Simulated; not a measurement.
# Sb2O3 (Senarmontite): checks on the settings of a gradient run, part 2 of 2

More tests of how the quadrupolar parameters of Sb2O3 (Senarmontite) respond to changes of cell, atoms or settings. The cell is a COD entry. Its positions were relaxed in an earlier run. Planned: a check of n_extra_bands with kind; a check of dr2_threshold.

DFT, PBE, plane-wave PAW, default files, scalar-relativistic, as far as a step names no other. The steps go on from the part before.

### 3 Trying other settings (scf.convergence.dr2_threshold = 1e-08)

Contents of input.yaml:

```yaml
crystal:
  lattice:
    - [0.0, 5.57, 5.57]
    - [5.57, 0.0, 5.57]
    - [5.57, 5.57, 0.0]
  atoms:
    - { symbol: Sb, position: [0.8834361494, 0.8834361494, 0.8834361494] }
    - { symbol: Sb, position: [0.9003084482, 0.3665638506, 0.3665638506] }
    - { symbol: Sb, position: [0.8834361494, 0.8834361494, 0.3496915518] }
    - { symbol: Sb, position: [0.3665638506, 0.9003084482, 0.3665638506] }
    - { symbol: Sb, position: [0.3496915518, 0.8834361494, 0.8834361494] }
    - { symbol: Sb, position: [0.3665638506, 0.3665638506, 0.3665638506] }
    - { symbol: Sb, position: [0.8834361494, 0.3496915518, 0.8834361494] }
    - { symbol: Sb, position: [0.3665638506, 0.3665638506, 0.9003084482] }
    - { symbol: O, position: [0.8095490273, 0.1904509727, 0.1904509727] }
    - { symbol: O, position: [0.4404509727, 0.0595490273, 0.4404509727] }
    - { symbol: O, position: [0.1904509727, 0.8095490273, 0.8095490273] }
    - { symbol: O, position: [0.0595490273, 0.4404509727, 0.0595490273] }
    - { symbol: O, position: [0.1904509727, 0.8095490273, 0.1904509727] }
    - { symbol: O, position: [0.4404509727, 0.4404509727, 0.0595490273] }
    - { symbol: O, position: [0.8095490273, 0.1904509727, 0.8095490273] }
    - { symbol: O, position: [0.0595490273, 0.0595490273, 0.4404509727] }
    - { symbol: O, position: [0.4404509727, 0.0595490273, 0.0595490273] }
    - { symbol: O, position: [0.1904509727, 0.1904509727, 0.8095490273] }
    - { symbol: O, position: [0.0595490273, 0.4404509727, 0.4404509727] }
    - { symbol: O, position: [0.8095490273, 0.8095490273, 0.1904509727] }
kpoints:
  mp_grid: { grid: [3, 3, 3] }
scf:
  occupations: { method: fermi_dirac, width: 0.02 }
  convergence: { dr2_threshold: 1.0e-08 }
hamiltonian:
  xc: pbe
  pseudopotentials: { kind: paw }
output:
  forces: true
  stress: true
  populations: true
  efg:
    quadrupole_moments_barn: { Sb: -0.543, O: -0.02558 }
    contact_densities: true
  write_density: true
  write_potential: true
  elf: true
  volumetric_format: npy
```

Launch:

```console
$ dft run input.yaml --threads 1 --pin off --max-ram 3072MiB --backend cpu --events-out ev --progress --plain --runs-dir out
```

Log:

```text
Warning: output.stress: scf.convergence.dr2_threshold = 1e-8 eV is looser than the 2e-9 eV advised for a printed stress (1e-10 eV for each atom of the cell: 20). What an SCF threshold leaves in a stress goes as its square root, and in the free energy as the threshold itself, and one threshold admits the most on a small cell: of the crystals measured, under no hybrid functional and no lock of the moments, on runs that ended without the residual-converged pass, on stresses that held no estimate of that error, the worst erred by over 100 MPa in a component at 1e-7 eV an atom and by under 5 at 1e-10. Set scf.convergence.dr2_threshold to 2e-9 eV or tighter. The threshold is an SCF's pass mark: one that does not reach it within its budget of iterations ends unconverged, or closes short of it on a stop that the run arms, and scf.convergence.dr2_threshold's page says what that costs each kind of run
Warning: RAYON_NUM_THREADS=1 ignored (pool sized by the plan → 1); use --threads N
Sb: output.efg is read without spin–orbit coupling, which moves field gradients at and beside such atoms by some per cent and up to a factor of two; PAW files take it under magnetization.noncollinear and magnetization.spin_orbit
Engine: dft, aarch64-unknown-linux-gnu
Pseudopotentials: kind: paw
Pseudopotential: Sb, paw, valence charge 15, recommended cutoff 420 eV (normal), Sb.paw
Pseudopotential: O, paw, valence charge 6, recommended cutoff 420 eV (normal), O.paw
Functional definition: PBE
  parameter kappa = 0.804
  parameter beta = 0.06672455060314922
  exchange = pbe_x(kappa = kappa, mu = beta*pi^2/3)
  correlation = pbe_c(beta = beta)
Crystal: 20 atoms, lattice volume = 345.617 Å³
Basis set: ecut = 420 eV, 6735 PW (Γ), exchange–correlation on 108×108×108 points (8 copies of the dense FFT grid, shifted against one another)
Bands: 116, of which v1, the nominal top of the filled ones, is band 96 counted from 1 (95 counted from 0)
Symmetry: 48 space group operations
Space group: Fd-3m (ITA 227), of the structure as read, at distance tolerance 7.0e-5 Å
k-points: 4 of 27
Non-local potential: Sb, projectors of the file, l = 0: 2, l = 1: 2, l = 2: 2, l = 3: 2
Non-local potential: O, projectors of the file, l = 0: 2, l = 1: 2, l = 2: 1
PAW form: soft (Blöchl's): semilocal exchange-correlation on the pseudo side does not see the compensation charge
PAW one-centre angular grid: Sb, 590 points (default); XC on 64 Gauss nodes
PAW one-centre angular grid: O, 110 points (default); XC on 64 Gauss nodes
Initial density: superposition of atomic densities (neutral atoms: chi_scale 0, normalization atom), corrected by the library's trained network
Initial wavefunctions: pseudopotential atomic-orbital guess
Functional: x = pbe(κ = 0.804, μ = 0.2195149727645171), c = pbe(β = 0.06672455060314922)
SCF iter   1: F=—  HF=-58680.893266 eV  |F-HF|=—  |Δ(HF+E_count)|=         —  Δρ=2.85e-3  dr2=5.24e-2  ethr=1.77e-3  ⟨swp⟩=6.0  Hψ=1812  notcnv=0
preconditioner: auto → Resta (q_TF=auto, 2.474 Å⁻¹)  ε∞=2.8  [insulator: Δε(μ)=3.049 eV  Ē_g=20.818 eV  σ=0.020 eV  W_gap=1.00  n_scr=88 (ndim 8)  ℏωp=27.7 eV  f_vac=0.093  D(μ)=0.00/eV (n_scr^D=0)  ε∞_Penn≈2.8]
SCF iter   2: F=—  HF=-58680.883708 eV  |F-HF|=—  |Δ(HF+E_count)|=   9.56e-3  Δρ=1.17e-3  dr2=4.77e-3  ethr=2.73e-5  ⟨swp⟩=3.0  Hψ=968  notcnv=0  defer=50
SCF iter   3: F=—  HF=-58680.886648 eV  |F-HF|=—  |Δ(HF+E_count)|=   2.94e-3  Δρ=5.08e-4  dr2=7.86e-4  ethr=2.48e-6  ⟨swp⟩=2.0  Hψ=620  notcnv=0  defer=50
SCF iter   4: F=—  HF=-58680.887966 eV  |F-HF|=—  |Δ(HF+E_count)|=   1.32e-3  Δρ=2.65e-4  dr2=2.81e-4  ethr=4.09e-7  ⟨swp⟩=2.0  Hψ=631  notcnv=0  defer=50
SCF iter   5: F=—  HF=-58680.888203 eV  |F-HF|=—  |Δ(HF+E_count)|=   2.37e-4  Δρ=8.81e-5  dr2=3.10e-5  ethr=1.46e-7  ⟨swp⟩=2.0  Hψ=645  notcnv=0  defer=50
SCF iter   6: F=—  HF=-58680.888262 eV  |F-HF|=—  |Δ(HF+E_count)|=   5.90e-5  Δρ=2.62e-5  dr2=3.29e-6  ethr=1.62e-8  ⟨swp⟩=2.0  Hψ=602  notcnv=0  defer=50
SCF iter   7: F=—  HF=-58680.888182 eV  |F-HF|=—  |Δ(HF+E_count)|=   8.00e-5  Δρ=6.24e-6  dr2=1.03e-7  ethr=1.71e-9  ⟨swp⟩=2.0  Hψ=602  notcnv=0  defer=50
SCF iter   8: F=-58680.888183 eV  HF=-58680.888183 eV  |F-HF|=3.95e-9  |Δ(HF+E_count)|=   2.50e-7  Δρ=9.47e-7  dr2=2.86e-9  ethr=5.21e-12  ⟨swp⟩=12.0  Hψ=3493  notcnv=0
SCF 1 converged in 8 iterations: F = -58680.888183 eV  dr2 = 2.86e-9
SCF converged after 8 iterations
Free energy (F): -58680.888183 eV
Harris-Foulkes:  -58680.888183 eV  (|F-HF|=3.95e-9)
Internal energy: -58680.888183 eV  (E = F + TS)
E sigma→0 (E₀):  -58680.888183 eV
Fermi energy:    8.276297 eV
--- Per-component energies (eV) ---
  E_band       = -1620.945172
  E_kinetic    = 3757.796353
  E_local      = -19510.017944  (includes V_loc(G=0)·N_el)
  E_nonlocal   = 3487.738210
  E_hartree    = 8467.940479
  E_xc         = -1990.611066
  E_vxc        = -1896.088728  (∫ρ·V_xc dr)
  E_paw        = -38507.941730  (= ΣΔE_a)
  E_vpaw       = -4396.282645  (= ΣTr[D̂ρ^β])
  E_aug_tail   = 0.029232  (compensation charges beyond the density's cutoff)
  E_ewald      = -14385.821717
  E_smearing   = -0.000000  (= −TS)
  E_closure    = 0.000000  (closes the sum)
  Σ components = -58680.888183   (vs F -58680.888183, Δ=0.00e0)
--- Forces (eV/Å), atoms counted from 1 ---
  atom   1  Sb     0.00010319     0.00010319     0.00010319
  atom   2  Sb    -0.00010319     0.00010319     0.00010319
  atom   3  Sb    -0.00010319    -0.00010319     0.00010319
  atom   4  Sb     0.00010319    -0.00010319     0.00010319
  atom   5  Sb     0.00010319    -0.00010319    -0.00010319
  atom   6  Sb    -0.00010319    -0.00010319    -0.00010319
  atom   7  Sb    -0.00010319     0.00010319    -0.00010319
  atom   8  Sb     0.00010319     0.00010319    -0.00010319
  atom   9  O      0.00016019    -0.00000000    -0.00000000
  atom  10  O      0.00000000     0.00016019    -0.00000000
  atom  11  O     -0.00016019    -0.00000000    -0.00000000
  atom  12  O     -0.00000000    -0.00016019    -0.00000000
  atom  13  O     -0.00000000     0.00016019     0.00000000
  atom  14  O      0.00000000     0.00000000     0.00016019
  atom  15  O     -0.00000000    -0.00016019     0.00000000
  atom  16  O     -0.00000000     0.00000000    -0.00016019
  atom  17  O     -0.00016019     0.00000000     0.00000000
  atom  18  O      0.00000000    -0.00000000     0.00016019
  atom  19  O      0.00016019     0.00000000     0.00000000
  atom  20  O     -0.00000000     0.00000000    -0.00016019
  max |Σ_I F_I| component: 4.03e-17 eV/Å
--- Stress (GPa, compression-positive) ---
        1.904567      -0.000000      -0.000000
        0.000000       1.904567       0.000000
       -0.000000      -0.000000       1.904567
  P = ⅓ Tr σ = 1.9046 GPa (19.046 kbar)
--- PAW observables at the nuclei: V_zz in 10²¹ V/m², potentials from the cell's mean, atoms counted from 1 ---
  atom   1  Sb V_zz =   -34.591244   η = 0.0000   by run symmetry: allowed   C_q = +454.1720 MHz
            electrostatic potential = -8407.156787 V   contact ρ = 1350138.880027 e/Å³
  atom   2  Sb V_zz =   -34.591244   η = 0.0000   by run symmetry: allowed   C_q = +454.1720 MHz
            electrostatic potential = -8407.156787 V   contact ρ = 1350138.880027 e/Å³
  atom   3  Sb V_zz =   -34.591244   η = 0.0000   by run symmetry: allowed   C_q = +454.1720 MHz
            electrostatic potential = -8407.156787 V   contact ρ = 1350138.880027 e/Å³
  atom   4  Sb V_zz =   -34.591244   η = 0.0000   by run symmetry: allowed   C_q = +454.1720 MHz
            electrostatic potential = -8407.156787 V   contact ρ = 1350138.880027 e/Å³
  atom   5  Sb V_zz =   -34.591244   η = 0.0000   by run symmetry: allowed   C_q = +454.1720 MHz
            electrostatic potential = -8407.156787 V   contact ρ = 1350138.880027 e/Å³
  atom   6  Sb V_zz =   -34.591244   η = 0.0000   by run symmetry: allowed   C_q = +454.1720 MHz
            electrostatic potential = -8407.156787 V   contact ρ = 1350138.880027 e/Å³
  atom   7  Sb V_zz =   -34.591244   η = 0.0000   by run symmetry: allowed   C_q = +454.1720 MHz
            electrostatic potential = -8407.156787 V   contact ρ = 1350138.880027 e/Å³
  atom   8  Sb V_zz =   -34.591244   η = 0.0000   by run symmetry: allowed   C_q = +454.1720 MHz
            electrostatic potential = -8407.156787 V   contact ρ = 1350138.880027 e/Å³
  atom   9  O  V_zz =    +9.508230   η = 0.8715   by run symmetry: allowed   C_q = -5.8810 MHz
            electrostatic potential = -624.086921 V   contact ρ = 2158.520715 e/Å³
  atom  10  O  V_zz =    +9.508230   η = 0.8715   by run symmetry: allowed   C_q = -5.8810 MHz
            electrostatic potential = -624.086921 V   contact ρ = 2158.520715 e/Å³
  atom  11  O  V_zz =    +9.508230   η = 0.8715   by run symmetry: allowed   C_q = -5.8810 MHz
            electrostatic potential = -624.086921 V   contact ρ = 2158.520715 e/Å³
  atom  12  O  V_zz =    +9.508230   η = 0.8715   by run symmetry: allowed   C_q = -5.8810 MHz
            electrostatic potential = -624.086921 V   contact ρ = 2158.520715 e/Å³
  atom  13  O  V_zz =    +9.508230   η = 0.8715   by run symmetry: allowed   C_q = -5.8810 MHz
            electrostatic potential = -624.086921 V   contact ρ = 2158.520715 e/Å³
  atom  14  O  V_zz =    +9.508230   η = 0.8715   by run symmetry: allowed   C_q = -5.8810 MHz
            electrostatic potential = -624.086921 V   contact ρ = 2158.520715 e/Å³
  atom  15  O  V_zz =    +9.508230   η = 0.8715   by run symmetry: allowed   C_q = -5.8810 MHz
            electrostatic potential = -624.086921 V   contact ρ = 2158.520715 e/Å³
  atom  16  O  V_zz =    +9.508230   η = 0.8715   by run symmetry: allowed   C_q = -5.8810 MHz
            electrostatic potential = -624.086921 V   contact ρ = 2158.520715 e/Å³
  atom  17  O  V_zz =    +9.508230   η = 0.8715   by run symmetry: allowed   C_q = -5.8810 MHz
            electrostatic potential = -624.086921 V   contact ρ = 2158.520715 e/Å³
  atom  18  O  V_zz =    +9.508230   η = 0.8715   by run symmetry: allowed   C_q = -5.8810 MHz
            electrostatic potential = -624.086921 V   contact ρ = 2158.520715 e/Å³
  atom  19  O  V_zz =    +9.508230   η = 0.8715   by run symmetry: allowed   C_q = -5.8810 MHz
            electrostatic potential = -624.086921 V   contact ρ = 2158.520715 e/Å³
  atom  20  O  V_zz =    +9.508230   η = 0.8715   by run symmetry: allowed   C_q = -5.8810 MHz
            electrostatic potential = -624.086921 V   contact ρ = 2158.520715 e/Å³
--- Band table (eV) ---
  k-point 0: bands = ["-21.2702", "-21.2702", "-21.2394", "-21.2394", "-21.2379", "-21.2379", "-21.2379", "-21.2258", "-21.2258", "-21.2258", "-21.1933", "-21.1933", "-21.1933", "-21.1806", "-21.1806", "-21.1806", "-21.1101", "-21.1101", "-21.1101", "-21.1041", "-21.1041", "-21.1041", "-21.1035", "-21.1035", "-21.1027", "-21.1027", "-21.0801", "-21.0801", "-21.0801", "-21.0780", "-21.0780", "-21.0780", "-21.0555", "-21.0433", "-21.0353", "-21.0353", "-21.0353", "-21.0314", "-21.0314", "-21.0314", "-11.7929", "-10.9706", "-10.4424", "-10.4424", "-10.4424", "-10.4374", "-10.4374", "-10.4374", "-10.1478", "-10.1478", "-9.6147", "-9.6147", "-1.8111", "-1.8111", "-1.8111", "-1.1234", "-1.1234", "-1.1234", "0.4283", "1.6324", "1.9136", "1.9136", "1.9136", "2.3042", "2.7553", "2.7553", "2.7553", "3.3928", "3.3928", "3.3928", "3.6393", "3.6393", "3.6393", "4.4468", "4.8804", "4.8804", "4.9814", "4.9814", "4.9814", "5.0145", "5.0145", "5.0980", "5.0980", "5.0980", "6.0109", "6.0109", "6.0109", "6.3201", "6.3201", "6.3201", "6.3599", "6.3599", "6.3599", "6.4726", "6.4726", "6.4726", "9.8026", "9.8026", "9.8026", "10.4050", "10.4050", "11.2781", "11.4143", "12.2689", "12.2689", "12.3683", "12.3683", "12.3683", "14.0943", "14.0943", "14.0943", "14.2789", "14.2789", "14.2789", "14.5016", "14.5016"]
  k-point 1: bands = ["-21.2646", "-21.2646", "-21.2449", "-21.2449", "-21.2355", "-21.2355", "-21.2348", "-21.2287", "-21.2265", "-21.2265", "-21.1924", "-21.1924", "-21.1901", "-21.1837", "-21.1824", "-21.1824", "-21.1091", "-21.1091", "-21.1086", "-21.1054", "-21.1043", "-21.1043", "-21.1029", "-21.1029", "-21.1025", "-21.1025", "-21.0810", "-21.0810", "-21.0796", "-21.0794", "-21.0794", "-21.0786", "-21.0525", "-21.0446", "-21.0369", "-21.0346", "-21.0346", "-21.0326", "-21.0326", "-21.0317", "-11.6841", "-11.1828", "-10.5927", "-10.5606", "-10.5606", "-10.3616", "-10.3616", "-10.1784", "-10.0264", "-10.0264", "-9.6953", "-9.6953", "-1.9004", "-1.6444", "-1.6444", "-1.2833", "-1.2833", "-1.1906", "0.8041", "1.9408", "1.9408", "2.0001", "2.0920", "2.1267", "2.5052", "2.5683", "2.5683", "3.2549", "3.3314", "3.3314", "3.4282", "3.8546", "3.8546", "4.3328", "4.5234", "4.5234", "4.9584", "4.9584", "5.0363", "5.0363", "5.1321", "5.1806", "5.3613", "5.3613", "5.8855", "5.9491", "5.9491", "6.0193", "6.1390", "6.1390", "6.2805", "6.3171", "6.4612", "6.4612", "6.6661", "6.6661", "10.1800", "10.3486", "10.3486", "10.8312", "10.8312", "11.2114", "11.8958", "11.8958", "11.9315", "12.6154", "12.6154", "12.8318", "13.3262", "13.3685", "13.3685", "13.7999", "13.7999", "13.9559", "14.1628", "14.4051"]
  k-point 2: bands = ["-21.2627", "-21.2614", "-21.2475", "-21.2457", "-21.2350", "-21.2350", "-21.2345", "-21.2283", "-21.2275", "-21.2275", "-21.1911", "-21.1911", "-21.1908", "-21.1846", "-21.1831", "-21.1831", "-21.1086", "-21.1086", "-21.1085", "-21.1055", "-21.1038", "-21.1038", "-21.1034", "-21.1030", "-21.1030", "-21.1024", "-21.0808", "-21.0807", "-21.0807", "-21.0796", "-21.0794", "-21.0794", "-21.0514", "-21.0449", "-21.0358", "-21.0358", "-21.0356", "-21.0340", "-21.0315", "-21.0315", "-11.6337", "-11.2474", "-10.6574", "-10.6574", "-10.4417", "-10.4352", "-10.2081", "-10.2081", "-10.0208", "-9.9532", "-9.7547", "-9.7074", "-1.7341", "-1.7064", "-1.7064", "-1.3920", "-1.2238", "-1.2238", "0.9746", "1.8726", "1.9376", "1.9376", "2.1227", "2.2755", "2.5103", "2.5103", "2.5280", "3.2512", "3.2512", "3.3706", "3.7506", "3.8589", "3.8589", "3.9080", "4.4648", "4.5277", "4.5277", "4.7014", "5.0647", "5.1611", "5.2163", "5.3618", "5.3618", "5.6159", "5.7868", "5.9383", "6.0713", "6.0713", "6.1056", "6.2389", "6.2389", "6.2751", "6.4197", "6.4197", "6.6690", "6.6690", "10.2303", "10.5854", "10.8349", "10.8349", "11.0607", "11.0989", "11.3753", "11.9977", "12.1874", "12.7792", "12.7792", "13.0103", "13.0588", "13.0588", "13.2912", "13.6492", "13.7130", "13.8332", "13.8332", "14.4066"]
  k-point 3: bands = ["-21.2581", "-21.2577", "-21.2512", "-21.2499", "-21.2345", "-21.2331", "-21.2324", "-21.2314", "-21.2279", "-21.2275", "-21.1910", "-21.1904", "-21.1878", "-21.1865", "-21.1848", "-21.1840", "-21.1083", "-21.1081", "-21.1072", "-21.1063", "-21.1050", "-21.1040", "-21.1031", "-21.1030", "-21.1023", "-21.1023", "-21.0813", "-21.0809", "-21.0801", "-21.0801", "-21.0799", "-21.0798", "-21.0492", "-21.0464", "-21.0379", "-21.0350", "-21.0348", "-21.0328", "-21.0326", "-21.0323", "-11.5435", "-11.3613", "-10.7350", "-10.6418", "-10.4705", "-10.3066", "-10.2662", "-10.2026", "-9.9406", "-9.8752", "-9.7947", "-9.7866", "-1.8264", "-1.6287", "-1.5259", "-1.3984", "-1.3675", "-1.2819", "1.2179", "1.6565", "1.9612", "2.0375", "2.2169", "2.2456", "2.4696", "2.4945", "2.7616", "3.0977", "3.1229", "3.2951", "3.4159", "3.7488", "4.0930", "4.1327", "4.1685", "4.3088", "4.7105", "5.0011", "5.0360", "5.1753", "5.2631", "5.4274", "5.4502", "5.6955", "5.7112", "5.7375", "5.9051", "6.0056", "6.0947", "6.2468", "6.2499", "6.2531", "6.4727", "6.5022", "6.5403", "6.7190", "10.7185", "10.7364", "10.8478", "11.0489", "11.4880", "11.5333", "11.5835", "11.6863", "11.8255", "12.2638", "12.3369", "12.4951", "12.9734", "13.4375", "13.4700", "13.7392", "13.8195", "13.8627", "14.0177", "14.1255"]
--- Löwdin populations: 20 sites ---
  site symbol       q [e]
     0     Sb     13.6264
     1     Sb     13.6264
     2     Sb     13.6264
     3     Sb     13.6264
     4     Sb     13.6264
     5     Sb     13.6264
     6     Sb     13.6264
     7     Sb     13.6264
     8      O      6.8370
     9      O      6.8370
    10      O      6.8370
    11      O      6.8370
    12      O      6.8370
    13      O      6.8370
    14      O      6.8370
    15      O      6.8370
    16      O      6.8370
    17      O      6.8370
    18      O      6.8370
    19      O      6.8370
  spilling = 0.004919 (of n_electrons = 192.000000)
```

Run time: 21 s. Hardware: 1 thread of Arm Neoverse V1, shared host; peak memory 0.68 GiB.

State: gap on the mesh 3.08 eV, largest force 0.000 eV/Å, pressure 1.9 GPa.

Beside the values of step 1 (V_zz in 10²¹ V/m²):

```
site         atoms  V_zz, PBE relaxed  V_zz, dr2_threshold 1e-08  η, PBE relaxed  η, dr2_threshold 1e-08
  Sb    1, 2, 3, …              -34.6                      -34.6            0.00                    0.00
   O  9, 10, 11, …               9.51                       9.51            0.87                    0.87
```

The sizes of the gradients above 0.15 moved by less than 0.1 % at any site. The free energy stayed within 0.1 meV/atom.

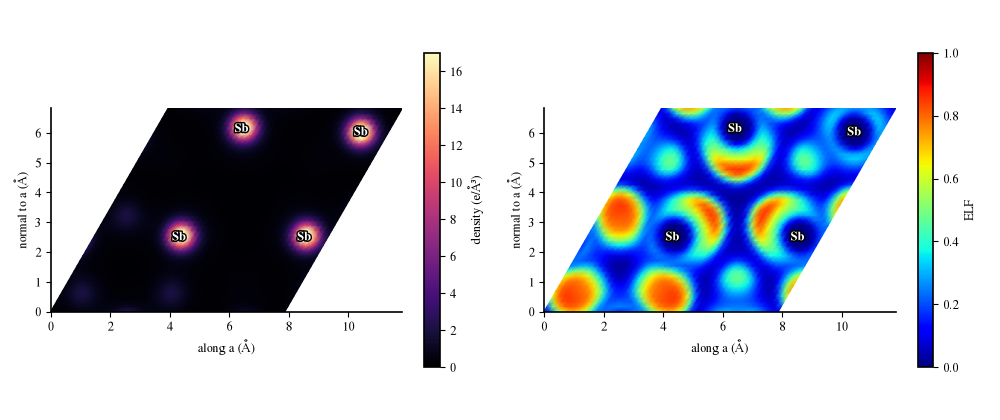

Density (left) and ELF (right) in a lattice plane of the grid's cell (edges 7.88 and 7.88 Å, at 0.350 of the third edge), which holds Sb. Only atoms in the plane are labelled; the density scale stops at 17.00 e/Å³. Both are smooth fields of the valence electrons: close to the nuclei they are not physical.

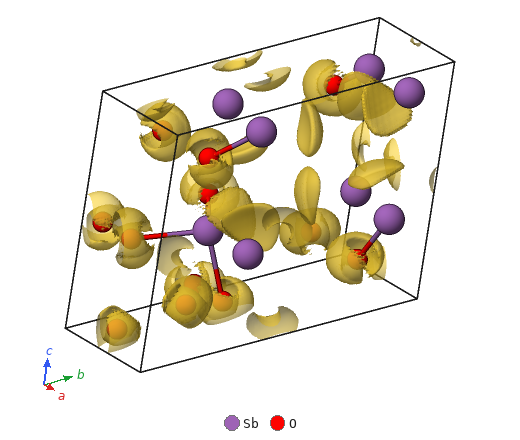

Surface of ELF = 0.80, drawn in one cell.

Maxima of ELF outside the ion cores: 0.88 beside Sb, off the lines to its neighbours, 1.5 Å from Sb; 0.86 beside O, off the lines to its neighbours, 0.6 Å from O.

### 4 What came out

This closing draws on all 2 parts.

| quantity | value |
| --- | --- |
| state (step 1) | gap on the mesh 3.08 eV, largest force 0.000 eV/Å, pressure 1.9 GPa |
| V_zz by site, step 1 (10²¹ V/m²) | Sb -34.6, O 9.51 |
| largest C_Q in size, step 1 | 454 MHz, ¹²¹Sb at Sb |
| step 2 (scf.n_extra_bands = 4, scf.eigensolver.kind = davidson) against step 1 | less than 0.1 % at any site |
| step 3 (scf.convergence.dr2_threshold = 1e-08) against step 1 | less than 0.1 % at any site |

In words: The largest gradient sits at Sb (3 O at 2.01 Å). In separate tests V_zz from these PAW files lay typically within 2 to 3 % of all-electron values, with misses above 10 % on Sb. The gap, too, lacks spin–orbit coupling.

The gaps are Kohn-Sham values of a semilocal functional, not quasiparticle or optical gaps. Such gaps usually fall short of the measured ones; spin-orbit coupling, left out here, narrows gaps with Sb, so the two errors partly cancel.
